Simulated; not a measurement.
# B2H2 (singlet): correlated methods under varied settings at distance B1–H3 = 1.677 Å

What do other methods and options give for B2H2 (singlet) at this geometry, and how long do they take?

Program: an electronic-structure code, Gaussian basis. Level of theory: the settings change from run to run. These are calculated values, not measurements.

18 further runs of the same task are left out: 17 that didn't finish, 1 set aside as unsound or not needed.

## Step 1: The system

The geometry derives from a PBE0/def2-TZVP stationary point (not a proven minimum). One bond is set to the value named and the two fragments are kept rigid.

4 atoms, charge 0, spin multiplicity 1.

Atoms are counted from 1 here; the program's logs count them from 0.

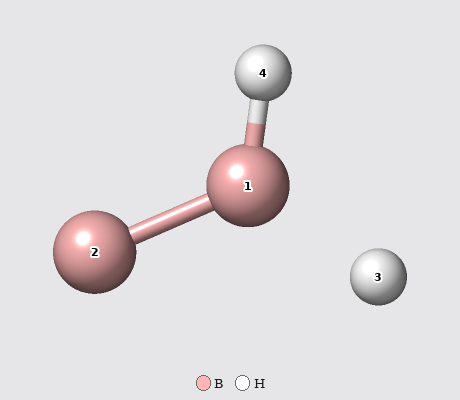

The geometry (boron pink, hydrogen white); atoms are numbered from 1 in the order of the file.

## Step 2: NEVPT4(SD)(2,2)/6-31G

The input, in.yaml:

```yaml
crystal:
  periodic: [false, false, false]
  atoms:
    - {symbol: B, position_ang: [0.000000, -0.017412, 0.742298]}
    - {symbol: B, position_ang: [0.000000, -0.017412, -1.020166]}
    - {symbol: H, position_ang: [0.000000, 1.414917, 1.614515]}
    - {symbol: H, position_ang: [0.000000, -1.041397, 1.365854]}
basis:
  gaussian: {orbitals: 6-31G}
correlation: {method: fic_nevpt4_sd, electrons: valence, active_space: {window: {electrons: 2, orbitals: 2}, states: [{multiplicity: 1, weights: [1, 0.5]}], root: 1}}
accuracy: high
scf: {lower_state_search: light}
```

On the command line:

```sh
$ dft run in.yaml --threads 1 --pin off --events-out ev --progress --plain --max-ram 2393MiB
```

The log of the run:

```text
Functional definition: HF
  name "HF"
  cite "Fock, Z. Phys. 61, 126 (1930) doi:10.1007/BF01340294"
  parent pbe
  exchange = exact_x
  correlation = 0
540 factors; integrals over basis functions are off by at most 2.5e-9 eV
mean field evaluation 1: about -1367.2408 eV, gradient 1.1e1 eV
mean field evaluation 2: about -1367.2368 eV, gradient 1.1e1 eV
mean field evaluation 4: about -1368.0805 eV, gradient 8.1e-1 eV
mean field evaluation 8: about -1368.0872 eV, gradient 1.1e-3 eV
mean field evaluation 16: about -1365.2174 eV, gradient 3.4e-3 eV
mean field evaluation 32: about -1365.2163 eV, gradient 3.4e-1 eV
mean field -1368.08724915 eV, -50.2762790833 hartree, gradient 2.9e-8 eV, S^2 0.000000; 3 other end points of the search recorded, 0 dependent functions left out; unrestricted orbitals would lower it
reference -1368.08724915 eV, -50.2762790833 hartree; 6, 6 occupied and 16, 16 virtual orbitals, 540 factors
state -1368.23261713 eV, -50.2816212580 hartree
state -1367.22554255 eV, -50.2446119498 hartree
state -1368.23261713 eV, -50.2816212580 hartree; corrected -1371.44499363 eV, -50.3996739173 hartree
state -1367.22554255 eV, -50.2446119498 hartree; corrected -1370.69184397 eV, -50.3719961775 hartree
Total energy: -1370.69184397 eV, -50.3719961775 hartree
```

It took 0.69 s on 1 thread of Arm Neoverse N1, shared host.

From the report: 2 determinants; active occupations (of the averaged states) 1.60, 0.40.

## Step 3: CASCI(4,8)/6-31G

The input, in.yaml:

```yaml
crystal:
  periodic: [false, false, false]
  atoms:
    - {symbol: B, position_ang: [0.000000, -0.017412, 0.742298]}
    - {symbol: B, position_ang: [0.000000, -0.017412, -1.020166]}
    - {symbol: H, position_ang: [0.000000, 1.414917, 1.614515]}
    - {symbol: H, position_ang: [0.000000, -1.041397, 1.365854]}
basis:
  gaussian: {orbitals: 6-31G}
correlation: {active_space: {window: {electrons: 4, orbitals: 8}, fixed_orbitals: true, states: [{multiplicity: 1, weights: [0.5, 0.5]}]}}
output: {forces: true}
```

The command is unchanged.

The log of the run:

```text
Functional definition: HF
  name "HF"
  cite "Fock, Z. Phys. 61, 126 (1930) doi:10.1007/BF01340294"
  parent pbe
  exchange = exact_x
  correlation = 0
509 factors; integrals over basis functions are off by at most 1.7e-7 eV
mean field evaluation 1: about -1367.2408 eV, gradient 1.1e1 eV
mean field evaluation 2: about -1367.2368 eV, gradient 1.1e1 eV
mean field evaluation 4: about -1368.0805 eV, gradient 8.1e-1 eV
mean field evaluation 8: about -1368.0872 eV, gradient 1.1e-3 eV
mean field evaluation 16: about -1365.2090 eV, gradient 3.5e-5 eV
mean field evaluation 32: about -1365.2090 eV, gradient 6.1e-4 eV
mean field -1368.08724915 eV, -50.2762790832 hartree, gradient 2.8e-6 eV, S^2 0.000000; 3 other end points of the search recorded, 0 dependent functions left out
reference -1368.08724915 eV, -50.2762790832 hartree; 6, 6 occupied and 16, 16 virtual orbitals, 509 factors
state -1368.94044111 eV, -50.3076333096 hartree
state -1367.76679830 eV, -50.2645027319 hartree
the calculation of the forces begins
Total energy: -1368.35361970 eV, -50.2860680208 hartree
Atom 0 at     0.000000    -0.017412     0.742298 Å, force    -0.000000     1.829057     0.908478 eV/Å
Atom 1 at     0.000000    -0.017412    -1.020166 Å, force     0.000000     0.249367     1.112192 eV/Å
Atom 2 at     0.000000     1.414917     1.614515 Å, force     0.000000    -2.595350    -1.811663 eV/Å
Atom 3 at     0.000000    -1.041397     1.365854 Å, force    -0.000000     0.516925    -0.209007 eV/Å
Dipole moment:    -0.000000    -0.073350    -0.000311 e Å
```

Wall time 0.51 s (1 thread of Arm Neoverse N1, shared host).

From the report: 400 determinants; active occupations (of the averaged states) 1.94, 1.44, 0.52, 0.05, 0.02, 0.01, 0.01, 0.00.

## Step 4: NEVPT4(SD)(6,7)/6-31G

Changes to in.yaml since step 3:

```diff
@@ -9,3 +9,2 @@
   gaussian: {orbitals: 6-31G}
-correlation: {active_space: {window: {electrons: 4, orbitals: 8}, fixed_orbitals: true, states: [{multiplicity: 1, weights: [0.5, 0.5]}]}}
-output: {forces: true}
+correlation: {method: fic_nevpt4_sd, electrons: outside_noble_gas, active_space: {window: {electrons: 6, orbitals: 7}}}
```

The command is unchanged.

The log of the run:

```text
Functional definition: HF
  name "HF"
  cite "Fock, Z. Phys. 61, 126 (1930) doi:10.1007/BF01340294"
  parent pbe
  exchange = exact_x
  correlation = 0
316 factors; integrals over basis functions are off by at most 2.6e-4 eV
mean field evaluation 1: about -1367.2408 eV, gradient 1.1e1 eV
mean field evaluation 2: about -1367.2368 eV, gradient 1.1e1 eV
mean field evaluation 4: about -1368.0805 eV, gradient 8.1e-1 eV
mean field evaluation 8: about -1368.0873 eV, gradient 1.1e-3 eV
mean field evaluation 16: about -1365.2090 eV, gradient 3.5e-5 eV
mean field evaluation 32: about -1365.2090 eV, gradient 6.0e-4 eV
mean field -1368.08726905 eV, -50.2762798148 hartree, gradient 2.8e-6 eV, S^2 0.000000; 3 other end points of the search recorded, 0 dependent functions left out; unrestricted orbitals would lower it
reference -1368.08726905 eV, -50.2762798148 hartree; 6, 6 occupied and 16, 16 virtual orbitals, 316 factors
state -1370.13621772 eV, -50.3515772893 hartree
state -1370.13621772 eV, -50.3515772893 hartree; corrected -1371.58609754 eV, -50.4048593902 hartree
state -1370.11143920 eV, -50.3506666956 hartree
state -1370.11143920 eV, -50.3506666956 hartree; corrected -1371.55113890 eV, -50.4035746839 hartree
state -1370.13621772 eV, -50.3515772893 hartree; corrected -1371.58609754 eV, -50.4048593902 hartree
state -1369.91170536 eV, -50.3433266125 hartree
state -1369.91170536 eV, -50.3433266125 hartree; corrected -1371.58266779 eV, -50.4047333493 hartree
state -1370.13621772 eV, -50.3515772893 hartree; corrected -1371.58609754 eV, -50.4048593902 hartree
Total energy: -1371.58609754 eV, -50.4048593902 hartree
```

Wall time 6.5 s (1 thread of Arm Neoverse N1, shared host).

From the report: 625 determinants; active occupations 1.98, 1.93, 1.86, 0.08, 0.08, 0.05, 0.02.

## Step 5: MRCISD+Q(4,7)/6-31G

Changes to in.yaml since step 4:

```diff
@@ -9,2 +9,2 @@
   gaussian: {orbitals: 6-31G}
-correlation: {method: fic_nevpt4_sd, electrons: outside_noble_gas, active_space: {window: {electrons: 6, orbitals: 7}}}
+correlation: {method: fic_mrcisd_q, electrons: all, active_space: {window: {electrons: 4, orbitals: 7}, states: [{multiplicity: 1, weights: [0.5, 1, 1, 1]}], root: 1}}
```

Same command.

The log of the run:

```text
Functional definition: HF
  name "HF"
  cite "Fock, Z. Phys. 61, 126 (1930) doi:10.1007/BF01340294"
  parent pbe
  exchange = exact_x
  correlation = 0
509 factors; integrals over basis functions are off by at most 1.7e-7 eV
mean field evaluation 1: about -1367.2408 eV, gradient 1.1e1 eV
mean field evaluation 2: about -1367.2368 eV, gradient 1.1e1 eV
mean field evaluation 4: about -1368.0805 eV, gradient 8.1e-1 eV
mean field evaluation 8: about -1368.0872 eV, gradient 1.1e-3 eV
mean field evaluation 16: about -1365.2090 eV, gradient 3.5e-5 eV
mean field evaluation 32: about -1365.2090 eV, gradient 6.1e-4 eV
mean field -1368.08724915 eV, -50.2762790832 hartree, gradient 2.8e-6 eV, S^2 0.000000; 3 other end points of the search recorded, 0 dependent functions left out; unrestricted orbitals would lower it
reference -1368.08724915 eV, -50.2762790832 hartree; 6, 6 occupied and 16, 16 virtual orbitals, 509 factors
state -1369.26061255 eV, -50.3193993932 hartree
state -1368.53175563 eV, -50.2926143954 hartree
state -1366.83820913 eV, -50.2303777092 hartree
state -1366.58556514 eV, -50.2210932141 hartree
contracted CI cycle   1: correlation 0.00000000 eV, 0.0000000000 hartree, residual 1.07e1 eV
contracted CI cycle   2: correlation -2.16507082 eV, -0.0795648852 hartree, residual 2.49e0 eV
contracted CI cycle   3: correlation -2.29765946 eV, -0.0844374277 hartree, residual 8.80e-1 eV
contracted CI cycle   4: correlation -2.31558580 eV, -0.0850962086 hartree, residual 3.41e-1 eV
contracted CI cycle   5: correlation -2.31791464 eV, -0.0851817919 hartree, residual 1.22e-1 eV
contracted CI cycle   6: correlation -2.31820781 eV, -0.0851925656 hartree, residual 3.96e-2 eV
contracted CI cycle   7: correlation -2.31823852 eV, -0.0851936944 hartree, residual 1.42e-2 eV
contracted CI cycle   8: correlation -2.31824243 eV, -0.0851938380 hartree, residual 5.52e-3 eV
contracted CI cycle   9: correlation -2.31824308 eV, -0.0851938619 hartree, residual 2.33e-3 eV
contracted CI cycle  10: correlation -2.31824319 eV, -0.0851938660 hartree, residual 8.86e-4 eV
state -1369.26061255 eV, -50.3193993932 hartree; corrected -1371.74232426 eV, -50.4106006162 hartree
contracted CI cycle   1: correlation 0.00000000 eV, 0.0000000000 hartree, residual 1.09e1 eV
contracted CI cycle   2: correlation -2.23683266 eV, -0.0822020839 hartree, residual 2.46e0 eV
contracted CI cycle   3: correlation -2.37028368 eV, -0.0871063187 hartree, residual 8.14e-1 eV
contracted CI cycle   4: correlation -2.38613733 eV, -0.0876889295 hartree, residual 2.89e-1 eV
contracted CI cycle   5: correlation -2.38795549 eV, -0.0877557456 hartree, residual 1.07e-1 eV
contracted CI cycle   6: correlation -2.38820514 eV, -0.0877649200 hartree, residual 3.81e-2 eV
contracted CI cycle   7: correlation -2.38823630 eV, -0.0877660653 hartree, residual 1.26e-2 eV
contracted CI cycle   8: correlation -2.38823958 eV, -0.0877661856 hartree, residual 4.29e-3 eV
contracted CI cycle   9: correlation -2.38823998 eV, -0.0877662005 hartree, residual 1.57e-3 eV
state -1368.53175563 eV, -50.2926143954 hartree; corrected -1371.08459695 eV, -50.3864295835 hartree
contracted CI cycle   1: correlation 0.00000000 eV, 0.0000000000 hartree, residual 1.11e1 eV
contracted CI cycle   2: correlation -2.43623178 eV, -0.0895298664 hartree, residual 2.75e0 eV
contracted CI cycle   3: correlation -2.62056269 eV, -0.0963039027 hartree, residual 1.04e0 eV
contracted CI cycle   4: correlation -2.65031166 eV, -0.0973971571 hartree, residual 4.46e-1 eV
contracted CI cycle   5: correlation -2.65501455 eV, -0.0975699852 hartree, residual 1.86e-1 eV
contracted CI cycle   6: correlation -2.65587727 eV, -0.0976016896 hartree, residual 7.03e-2 eV
contracted CI cycle   7: correlation -2.65599480 eV, -0.0976060084 hartree, residual 2.69e-2 eV
contracted CI cycle   8: correlation -2.65601254 eV, -0.0976066605 hartree, residual 1.12e-2 eV
contracted CI cycle   9: correlation -2.65601567 eV, -0.0976067757 hartree, residual 4.66e-3 eV
contracted CI cycle  10: correlation -2.65601612 eV, -0.0976067922 hartree, residual 1.69e-3 eV
contracted CI cycle  11: correlation -2.65601618 eV, -0.0976067944 hartree, residual 5.93e-4 eV
state -1366.83820913 eV, -50.2303777092 hartree; corrected -1369.74842217 eV, -50.3373260658 hartree
contracted CI cycle   1: correlation 0.00000000 eV, 0.0000000000 hartree, residual 1.09e1 eV
contracted CI cycle   2: correlation -2.27210893 eV, -0.0834984631 hartree, residual 2.54e0 eV
contracted CI cycle   3: correlation -2.41750310 eV, -0.0888416004 hartree, residual 9.09e-1 eV
contracted CI cycle   4: correlation -2.43793287 eV, -0.0895923804 hartree, residual 3.39e-1 eV
contracted CI cycle   5: correlation -2.44048278 eV, -0.0896860879 hartree, residual 1.32e-1 eV
contracted CI cycle   6: correlation -2.44086536 eV, -0.0897001474 hartree, residual 4.71e-2 eV
contracted CI cycle   7: correlation -2.44091670 eV, -0.0897020344 hartree, residual 1.75e-2 eV
contracted CI cycle   8: correlation -2.44092359 eV, -0.0897022873 hartree, residual 7.36e-3 eV
contracted CI cycle   9: correlation -2.44092483 eV, -0.0897023330 hartree, residual 3.28e-3 eV
contracted CI cycle  10: correlation -2.44092505 eV, -0.0897023412 hartree, residual 1.30e-3 eV
state -1366.58556514 eV, -50.2210932141 hartree; corrected -1369.20762302 eV, -50.3174520638 hartree
Total energy: -1371.08459695 eV, -50.3864295835 hartree
```

It took 6 s on 1 thread of Arm Neoverse N1, shared host.

From the report: 221 determinants; active occupations (of the averaged states) 1.90, 0.88, 0.81, 0.31, 0.05, 0.04, 0.01.

(Continued in part 2 of 2.)
